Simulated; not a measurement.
# Se on the C site in SiC: how the atoms around it move

Se on the C site in SiC, a crystal with space group P6₃mc: charge state −1, in a supercell of 108 atoms whose total spin moment was set to 1 μB. The atoms were relaxed with r²SCAN.

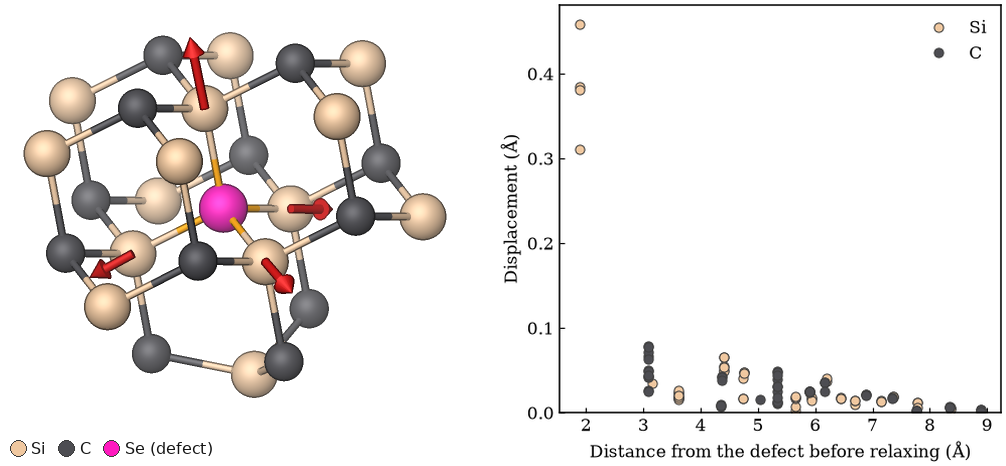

Left: the surroundings of the defect before relaxing, with arrows 3 times as long as the displacements. Right: how far each other atom moves.

The nearest neighbours of the Se atom are four Si. Their distance from it grows from 1.89 to 2.27 Å on average. The largest displacement of another atom is 0.46 Å; beyond 4.6 Å, half the shortest distance between a defect and its periodic image, no atom moves by more than 0.05 Å.

Cost of the run (relaxation of atoms, r2SCAN, spin-polarised, Si54C53Se, 108 atoms, charge -1, k-mesh 1×1×1, cutoff 500 eV): 11 min of wall time on 4 threads of Intel Xeon Platinum 8259CL at 2.50GHz (Skylake/Cascade Lake), shared host.
